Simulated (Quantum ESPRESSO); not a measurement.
# BAs under uniaxial strain along [110]

How do the gap, the valleys and the masses of BAs change under stress along [110]? The cell was relaxed beforehand at this level; its volume lies 2.0 % over that of the starting entry.

Calculated with Quantum ESPRESSO 7.5; DFT PBE, scalar-relativistic, plane waves, PseudoDojo norm-conserving pseudopotentials, table sr-pbe-0.4.1-standard.

## (1) The structure

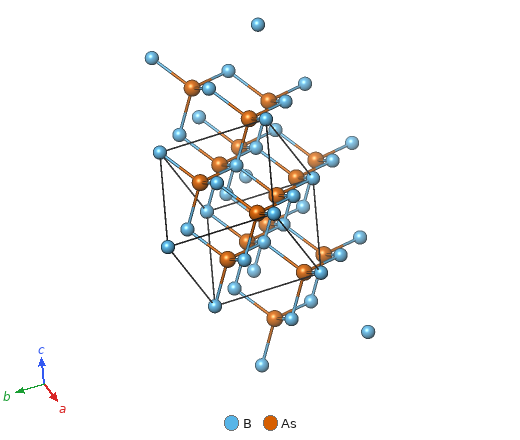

The cell as given, from a free direction (boron blue, arsenic orange). 2×1×2 cells are drawn. This picture shows the conventional cell, with its axes. Bonds to atoms that aren't drawn are left out. Some periodic images of atoms are drawn too.

## (2) Ground state

The ground state of the cell from which the strained cells are made.

scf.in reads:

```
&control
   calculation = 'scf'
   prefix = 'x'
   outdir = './tmp'
   pseudo_dir = './pseudo'
   tprnfor = .true.
   tstress = .true.
/
&system
   ibrav = 0
   nat = 2
   ntyp = 2
   ecutwfc = 84.0
   occupations = 'fixed'
   nbnd = 11
/
&electrons
   conv_thr = 1.0d-12
   mixing_beta = 0.7
   electron_maxstep = 100
/
ATOMIC_SPECIES
 B      10.8100  B.upf
 As     74.9216  As.upf
CELL_PARAMETERS angstrom
     0.000000000    2.404386761    2.404386761
     2.404386761    0.000000000    2.404386761
     2.404386761    2.404386761    0.000000000
ATOMIC_POSITIONS crystal
 B      0.000000000   0.000000000   0.000000000
 As     0.750000000   0.750000000   0.750000000
K_POINTS automatic
 8 8 8 0 0 0
```

Launch:

```sh
$ OMP_NUM_THREADS=1 mpirun -n 4 pw.x -nk 4 -in scf.in > scf.out
```

The program printed:

```text
Program PWSCF v.7.5

     This program is part of the open-source Quantum ESPRESSO suite
     for quantum simulation of materials; please cite
         "P. Giannozzi et al., J. Phys.:Condens. Matter 21 395502 (2009);
         "P. Giannozzi et al., J. Phys.:Condens. Matter 29 465901 (2017);
         "P. Giannozzi et al., J. Chem. Phys. 152 154105 (2020);
     in publications or presentations arising from this work. More details at

     Message from routine setup:
[...]
Total force =     0.000000     Total SCF correction =     0.000000

     Computing stress (Cartesian axis) and pressure

          total   stress  (Ry/bohr**3)                   (kbar)     P=        0.20
   0.00000134  -0.00000000  -0.00000000            0.20       -0.00       -0.00
  -0.00000000   0.00000134   0.00000000           -0.00        0.20        0.00
  -0.00000000  -0.00000000   0.00000134           -0.00       -0.00        0.20

     Writing all to output data dir ./tmp/x.save/ :
     XML data file, charge density, pseudopotentials, collected wavefunctions

   JOB DONE.
[key lines of the parts left out:]
!    total energy              =    -218.01914721 Ry
convergence has been achieved in  11 iterations
```

The job ended after 5.7 s (4 MPI ranks of Arm Neoverse V1, shared host; peak memory 0.08 GiB; 22 s of CPU time).

Numbers from this step:

```yaml
free_energy: -2966.3016 eV
energy_per_atom: -1483.1508 eV
volume_per_atom: 13.90 Å³
pressure: 0.02 GPa
gap_on_the_ground_state_mesh: 1.227 eV
```

At this level the gap is 1.23 eV on the k-mesh of the self-consistent run, which can miss the band edges.

## (3) Cell, strain +0 %

The unstrained member of the series.

relax.in reads:

```
&control
   calculation = 'relax'
   prefix = 'x'
   outdir = './tmp'
   pseudo_dir = './pseudo'
   tprnfor = .true.
   tstress = .true.
   forc_conv_thr = 1.5d-04
   etot_conv_thr = 1.0d-06
   nstep = 40
/
&system
   ibrav = 0
   nat = 2
   ntyp = 2
   ecutwfc = 84.0
   occupations = 'smearing'
   smearing = 'gaussian'
   degauss = 0.001
/
&electrons
   conv_thr = 1.0d-10
   mixing_beta = 0.7
   electron_maxstep = 100
/
&ions
/
ATOMIC_SPECIES
 B      10.8100  B.upf
 As     74.9216  As.upf
CELL_PARAMETERS angstrom
    -0.000092476    2.404479237    2.404633365
     2.404479237   -0.000092476    2.404633365
     2.404386761    2.404386761    0.000000000
ATOMIC_POSITIONS crystal
 B      0.000000000   0.000000000   0.000000000
 As     0.750000000   0.750000000   0.750000000
K_POINTS automatic
 8 8 8 0 0 0
```

Launch:

```sh
$ OMP_NUM_THREADS=1 mpirun -n 4 pw.x -nk 4 -in relax.in > relax.out
```

The program printed:

```text
[banner, memory and clock lines left out]
Program PWSCF v.7.5

     Message from routine setup:
     using ibrav=0 with symmetry is DISCOURAGED, use correct ibrav instead

     G-vector sticks info

     bravais-lattice index     =            0
     lattice parameter (alat)  =       6.4261  a.u.
     unit-cell volume          =     187.6366 (a.u.)^3
     number of atoms/cell      =            2
     number of atomic types    =            2
[...]
Gradient error          =      2.0E-05 Ry/Bohr

     bfgs converged in   1 scf cycles and   0 bfgs steps
     (criteria: energy <  1.0E-06 Ry, force <  1.5E-04 Ry/Bohr)

     End of BFGS Geometry Optimization

     Final energy             =    -218.0191472146 Ry
Begin final coordinates

ATOMIC_POSITIONS (crystal)
B                0.0000000000        0.0000000000        0.0000000000
As               0.7500000000        0.7500000000        0.7500000000
End final coordinates

     XML data file, charge density, pseudopotentials, collected wavefunctions
[key lines of the parts left out:]
!    total energy              =    -218.01914721 Ry
the Fermi energy is    11.9966 ev
convergence has been achieved in   8 iterations
```

It took 13 s on 4 MPI ranks; peak memory 0.08 GiB; 51 s of CPU time.

No atom moved by 0.005 Å in the relaxation.

The pressure is 0.00 GPa.

## (4) Band edges, strain +0 %

The curvature is taken from levels at small steps around each extremum, in 13 directions and at two step lengths.

bands.in reads:

```
&control
  verbosity = 'high'
   calculation = 'bands'
   prefix = 'x'
   outdir = './tmp'
   pseudo_dir = './pseudo'
/
&system
  nbnd = 17
   ibrav = 0
   nat = 2
   ntyp = 2
   ecutwfc = 84.0
   occupations = 'smearing'
   smearing = 'gaussian'
   degauss = 0.001
/
&electrons
  diago_full_acc = .true.
  diago_thr_init = 1.0d-9
   conv_thr = 1.0d-10
   mixing_beta = 0.7
   electron_maxstep = 100
/
ATOMIC_SPECIES
 B      10.8100  B.upf
 As     74.9216  As.upf
CELL_PARAMETERS angstrom
    -0.000092476    2.404479237    2.404633365
     2.404479237   -0.000092476    2.404633365
     2.404386761    2.404386761    0.000000000
ATOMIC_POSITIONS crystal
 B      0.000000000   0.000000000   0.000000000
 As     0.750000000   0.750000000   0.750000000
K_POINTS crystal
 159
   0.000005078  0.397820344  0.397825422 1
   0.000004489  0.413127734  0.413132224 1
   0.015312468  0.397819755  0.413132224 1
   0.015313450  0.413128715  0.397825422 1
   0.010828621  0.408643887  0.419472508 1
  -0.010819298  0.408644720  0.397825422 1
   0.010829315  0.419468957  0.408648965 1
  -0.010819991  0.397819650  0.408648965 1
      [... 151 more points cut here ...]
```

Launch:

```sh
$ OMP_NUM_THREADS=1 mpirun -n 4 pw.x -nk 4 -in bands.in > bands.out
```

The program printed:

```text
[banner, memory and clock lines left out]
Program PWSCF v.7.5

     Atomic positions and unit cell read from directory:
     ./tmp/x.save/

     Message from routine setup:
     using ibrav=0 with symmetry is DISCOURAGED, use correct ibrav instead

     G-vector sticks info

     bravais-lattice index     =            0
     lattice parameter (alat)  =       6.4261  a.u.
     unit-cell volume          =     187.6366 (a.u.)^3
     number of atoms/cell      =            2
     number of atomic types    =            2
     number of electrons       =        18.00
[...]
k = 0.5843 0.0000-0.0000 (  2446 PWs)   bands (ev):

   -24.8630 -24.8460 -24.8451 -24.8451 -24.8360  -0.8463   3.5451   7.1989
[...]
29.7863

          k = 0.5626 0.0217-0.0000 (  2444 PWs)   bands (ev):

[...]
30.0385

          k = 0.5626 0.0000 0.0216 (  2444 PWs)   bands (ev):

[...]
30.0367

     [... levels at further points cut ...]
          k = 0.0094-0.0094-0.0094 (  2430 PWs)   bands (ev):

   -24.8586 -24.8586 -24.8586 -24.8411 -24.8411  -4.1918  10.9887  11.0151
    11.0156  14.2954  14.2964  14.2968  15.4720  20.5447  24.0544  24.0562
    25.4099

     XML data file, pseudopotentials, collected wavefunctions
```

Wall time 20 s (4 MPI ranks); peak memory 0.08 GiB; 80 s of CPU time.

Principal masses from central differences at 0.008 and 0.03 1/Å; none where several bands meet, where no mass tensor could be fitted or where the gap at the point is too small for a parabola; 0.04 and 0.08 1/Å away from Γ, extrapolated to zero step, since the plane-wave count jumps with k; further search points (duplicates, points on the flank of a listed extremum, points without a mass tensor) are left out. Band extrema:

```csv
band,point,k1,k2,k3,valleys in the zone,degeneracy,E - E_VBM (eV),direct gap there (eV),m1 (m_e),m2 (m_e),m3 (m_e),DOS mass of one valley (m_e),conductivity mass (m_e),non-parabolicity (1/eV)
conduction,"(0,0.4,0.4)",0,0.3978,0.3978,6,1,1.214,4.973,0.216,0.216,1.1,0.372,0.295,-
valence,Γ,0,0,0,1,3,0,3.265,-,-,-,-,-,-
```

The gap is 1.214 eV. Spin–orbit coupling, left out, would remix the top valence bands.

## (5) Cell, strain -0.5 %

The strain along the axis is imposed. The two axes across it are adjusted in a few runs until their stresses vanish, with the ions relaxed where symmetry leaves them free; the last run is shown.

The cell differs from the one that the last finished run ended in (c 3.400 → 3.383 Å; other edges change by under 0.2 %).

Edit relax.in of step 3 so:

```diff
@@ -31,5 +31,5 @@
 CELL_PARAMETERS angstrom
-    -0.000092476    2.404479237    2.404633365
-     2.404479237   -0.000092476    2.404633365
-     2.404386761    2.404386761    0.000000000
+    -0.006107017    2.398471844    2.407415284
+     2.398471844   -0.006107017    2.407415284
+     2.392364827    2.392364827    0.000000000
 ATOMIC_POSITIONS crystal
```

Launch:

```sh
$ OMP_NUM_THREADS=1 mpirun -n 4 pw.x -nk 4 -in relax.in > relax.out
```

The program printed:

```text
[banner, memory and clock lines left out]
Program PWSCF v.7.5

     Message from routine setup:
     using ibrav=0 with symmetry is DISCOURAGED, use correct ibrav instead

     G-vector sticks info

     bravais-lattice index     =            0
     lattice parameter (alat)  =       6.4218  a.u.
     unit-cell volume          =     186.9150 (a.u.)^3
     number of atoms/cell      =            2
     number of atomic types    =            2
[...]
bfgs converged in   3 scf cycles and   2 bfgs steps
     (criteria: energy <  1.0E-06 Ry, force <  1.5E-04 Ry/Bohr)

     End of BFGS Geometry Optimization

     Final energy             =    -218.0190981866 Ry

     File ./tmp/x.bfgs deleted, as requested
Begin final coordinates

ATOMIC_POSITIONS (crystal)
B                0.0002182411        0.0002182411       -0.0002182411
As               0.7497817589        0.7497817589        0.7502182411
End final coordinates

     XML data file, charge density, pseudopotentials, collected wavefunctions
[key lines of the parts left out:]
!    total energy              =    -218.01909819 Ry
the Fermi energy is    12.1032 ev
convergence has been achieved in   5 iterations
```

Run time: 27 s. Hardware: 4 MPI ranks; peak memory 0.1 GiB.

Hardly anything moved in the relaxation; the energy changed by under 0.2 meV an atom.

With a free strain of +0.01 % and +0.13 %, built into this cell, the stress on the free axes is gone.

## (6) Band edges, strain -0.5 %

bands.in reads:

```
&control
  verbosity = 'high'
   calculation = 'bands'
   prefix = 'x'
   outdir = './tmp'
   pseudo_dir = './pseudo'
/
&system
  nbnd = 17
   ibrav = 0
   nat = 2
   ntyp = 2
   ecutwfc = 84.0
   occupations = 'smearing'
   smearing = 'gaussian'
   degauss = 0.001
/
&electrons
  diago_full_acc = .true.
  diago_thr_init = 1.0d-9
   conv_thr = 1.0d-10
   mixing_beta = 0.7
   electron_maxstep = 100
/
ATOMIC_SPECIES
 B      10.8100  B.upf
 As     74.9216  As.upf
CELL_PARAMETERS angstrom
    -0.006107017    2.398471844    2.407415284
     2.398471844   -0.006107017    2.407415284
     2.392364827    2.392364827    0.000000000
ATOMIC_POSITIONS crystal
 B      0.000218241   0.000218241  -0.000218241
 As     0.749781759   0.749781759   0.750218241
K_POINTS crystal
 159
  -0.000212031 -0.398559046 -0.398771077 1
  -0.000250910 -0.383289900 -0.383540809 1
   0.015057115 -0.398597924 -0.383540809 1
   0.015114051 -0.383232964 -0.398771077 1
   0.010557394 -0.387789620 -0.377232226 1
  -0.011036439 -0.387734638 -0.398771077 1
   0.010597654 -0.376924953 -0.388001651 1
  -0.011076699 -0.398599305 -0.388001651 1
      [... 151 more points cut here ...]
```

Launch:

```sh
$ OMP_NUM_THREADS=1 mpirun -n 4 pw.x -nk 4 -in bands.in > bands.out
```

The program printed:

```text
[banner, memory and clock lines left out]
Program PWSCF v.7.5

     Atomic positions and unit cell read from directory:
     ./tmp/x.save/

     Message from routine setup:
     using ibrav=0 with symmetry is DISCOURAGED, use correct ibrav instead

     G-vector sticks info

     bravais-lattice index     =            0
     lattice parameter (alat)  =       6.4218  a.u.
     unit-cell volume          =     186.9150 (a.u.)^3
     number of atoms/cell      =            2
     number of atomic types    =            2
     number of electrons       =        18.00
[...]
k =-0.5431-0.0017-0.0000 (  2431 PWs)   bands (ev):

   -24.8072 -24.7904 -24.7902 -24.7898 -24.7803  -1.1969   4.1613   7.3651
[...]
30.4021

          k =-0.5647 0.0199-0.0000 (  2436 PWs)   bands (ev):

[...]
30.1367

          k =-0.5647-0.0017 0.0216 (  2437 PWs)   bands (ev):

[...]
30.0754

     [... levels at further points cut ...]
          k = 0.0094-0.0094-0.0094 (  2425 PWs)   bands (ev):

   -24.8033 -24.8031 -24.8027 -24.7852 -24.7852  -4.1650  11.0340  11.0607
    11.1082  14.3165  14.3765  14.3931  15.5840  20.6250  24.0806  24.1861
    25.4435

     XML data file, pseudopotentials, collected wavefunctions
```

The job ended after 19 s (4 MPI ranks; peak memory 0.1 GiB; 77 s of CPU time).

Principal masses from central differences at 0.008 and 0.03 1/Å; none where several bands meet, where no mass tensor could be fitted or where the gap at the point is too small for a parabola; 0.04 and 0.08 1/Å away from Γ, extrapolated to zero step, since the plane-wave count jumps with k; none for the valence maximum, since another band lies close below it and the curvature changes within a few kT or between the two step lengths. Band extrema:

```csv
band,point,k1,k2,k3,valleys in the zone,degeneracy,E - E_VBM (eV),direct gap there (eV),m1 (m_e),m2 (m_e),m3 (m_e),DOS mass of one valley (m_e),conductivity mass (m_e),non-parabolicity (1/eV)
conduction,"(0,-0.4,-0.4)",-2.00e-4,-0.3986,-0.3988,4,1,1.164,4.979,0.216,0.216,1.09,0.371,0.295,-
conduction,"(-0.4,-0.4,0)",-0.3992,-0.3992,0,2,1,1.21,4.96,0.203,0.231,1.11,0.374,0.295,-
valence,Γ,0,0,0,1,1,0,3.193,-,-,-,-,-,-
```

The gap is 1.164 eV, -51 meV against the first member of the series.

## (7) Cell, strain +0.5 %

The cell differs from the one that the last finished run ended in (c 3.383 → 3.417 Å, α 60.1 → 59.9°, β 60.1 → 59.9°; other edges change by under 0.2 %).

Edit relax.in of step 5 so:

```diff
@@ -31,5 +31,5 @@
 CELL_PARAMETERS angstrom
-    -0.006107017    2.398471844    2.407415284
-     2.398471844   -0.006107017    2.407415284
-     2.392364827    2.392364827    0.000000000
+     0.006066258    2.410342437    2.401728225
+     2.410342437    0.006066258    2.401728225
+     2.416408695    2.416408695    0.000000000
 ATOMIC_POSITIONS crystal
```

Launch:

```sh
$ OMP_NUM_THREADS=1 mpirun -n 4 pw.x -nk 4 -in relax.in > relax.out
```

The program printed:

```text
[banner, memory and clock lines left out]
Program PWSCF v.7.5

     Message from routine setup:
     using ibrav=0 with symmetry is DISCOURAGED, use correct ibrav instead

     G-vector sticks info

     bravais-lattice index     =            0
     lattice parameter (alat)  =       6.4301  a.u.
     unit-cell volume          =     188.3238 (a.u.)^3
     number of atoms/cell      =            2
     number of atomic types    =            2
[...]
bfgs converged in   3 scf cycles and   2 bfgs steps
     (criteria: energy <  1.0E-06 Ry, force <  1.5E-04 Ry/Bohr)

     End of BFGS Geometry Optimization

     Final energy             =    -218.0191021069 Ry

     File ./tmp/x.bfgs deleted, as requested
Begin final coordinates

ATOMIC_POSITIONS (crystal)
B               -0.0002117288       -0.0002117288        0.0002117288
As               0.7502117288        0.7502117288        0.7497882712
End final coordinates

     XML data file, charge density, pseudopotentials, collected wavefunctions
[key lines of the parts left out:]
!    total energy              =    -218.01910211 Ry
the Fermi energy is    11.9285 ev
convergence has been achieved in   5 iterations
```

Elapsed: 27 s, on 4 MPI ranks; peak memory 0.1 GiB.

Hardly anything moved in the relaxation; the energy changed by under 0.2 meV an atom.

With a free strain of -0.01 % and -0.11 %, built into this cell, the stress on the free axes is gone.

## (8) Band edges, strain +0.5 %

bands.in reads:

```
&control
  verbosity = 'high'
   calculation = 'bands'
   prefix = 'x'
   outdir = './tmp'
   pseudo_dir = './pseudo'
/
&system
  nbnd = 17
   ibrav = 0
   nat = 2
   ntyp = 2
   ecutwfc = 84.0
   occupations = 'smearing'
   smearing = 'gaussian'
   degauss = 0.001
/
&electrons
  diago_full_acc = .true.
  diago_thr_init = 1.0d-9
   conv_thr = 1.0d-10
   mixing_beta = 0.7
   electron_maxstep = 100
/
ATOMIC_SPECIES
 B      10.8100  B.upf
 As     74.9216  As.upf
CELL_PARAMETERS angstrom
     0.006066258    2.410342437    2.401728225
     2.410342437    0.006066258    2.401728225
     2.416408695    2.416408695    0.000000000
ATOMIC_POSITIONS crystal
 B     -0.000211729  -0.000211729   0.000211729
 As     0.750211729   0.750211729   0.749788271
K_POINTS crystal
 159
   0.000210586 -0.398330581 -0.398119994 1
   0.000249205 -0.382985864 -0.382736659 1
   0.015555303 -0.398291962 -0.382736659 1
   0.015500463 -0.383040704 -0.398119994 1
   0.011088247 -0.387452920 -0.376364673 1
  -0.010612459 -0.387507535 -0.398119994 1
   0.011049470 -0.376668652 -0.387242334 1
  -0.010573681 -0.398291803 -0.387242334 1
      [... 151 more points cut here ...]
```

Launch:

```sh
$ OMP_NUM_THREADS=1 mpirun -n 4 pw.x -nk 4 -in bands.in > bands.out
```

The program printed:

```text
[banner, memory and clock lines left out]
Program PWSCF v.7.5

     Atomic positions and unit cell read from directory:
     ./tmp/x.save/

     Message from routine setup:
     using ibrav=0 with symmetry is DISCOURAGED, use correct ibrav instead

     G-vector sticks info

     bravais-lattice index     =            0
     lattice parameter (alat)  =       6.4301  a.u.
     unit-cell volume          =     188.3238 (a.u.)^3
     number of atoms/cell      =            2
     number of atomic types    =            2
     number of electrons       =        18.00
[...]
k =-0.5407 0.0017 0.0000 (  2453 PWs)   bands (ev):

   -24.9152 -24.8988 -24.8986 -24.8982 -24.8892  -1.2902   4.0487   7.2976
[...]
30.2127

          k =-0.5623 0.0234 0.0000 (  2453 PWs)   bands (ev):

[...]
29.9051

          k =-0.5623 0.0017 0.0217 (  2445 PWs)   bands (ev):

[...]
29.9515

     [... levels at further points cut ...]
          k = 0.0094-0.0094-0.0094 (  2435 PWs)   bands (ev):

   -24.9114 -24.9109 -24.9108 -24.8939 -24.8938  -4.2172  10.9281  10.9414
    10.9761  14.2030  14.2137  14.2796  15.3726  20.4699  23.9319  24.0301
    25.3338

     XML data file, pseudopotentials, collected wavefunctions
```

The job ended after 20 s (4 MPI ranks; peak memory 0.1 GiB; 78 s of CPU time).

Principal masses from central differences at 0.008 and 0.03 1/Å; none where several bands meet, where no mass tensor could be fitted or where the gap at the point is too small for a parabola; 0.04 and 0.08 1/Å away from Γ, extrapolated to zero step, since the plane-wave count jumps with k; none for the valence maximum, since another band lies close below it and the curvature changes within a few kT or between the two step lengths. Band extrema:

```csv
band,point,k1,k2,k3,valleys in the zone,degeneracy,E - E_VBM (eV),direct gap there (eV),m1 (m_e),m2 (m_e),m3 (m_e),DOS mass of one valley (m_e),conductivity mass (m_e),non-parabolicity (1/eV)
conduction,"(0,-0.4,-0.4)",2.00e-4,-0.3983,-0.3981,4,1,1.211,4.966,0.216,0.217,1.1,0.372,0.296,-
conduction,"(-0.4,-0.4,0)",-0.3988,-0.3988,0,2,1,1.163,4.919,0.205,0.231,1.1,0.373,0.296,-
valence,Γ,0,0,0,1,1,0,3.209,-,-,-,-,-,-
```

The gap is 1.163 eV, -51 meV against the first member of the series.

[end of part 1 of 3]

[Launcher and loader lines and one remark on files are left out of these logs.]

[Logs are printed without paths, hosts, clocks, repeated set-up lines and the standing remarks that a program may print on its own settings, such as how far it seeks lower states.]

[Hosts, paths, dates, database ids (printed as entryN), source tags and the programs' standing remarks are cut or masked in the printed files.]
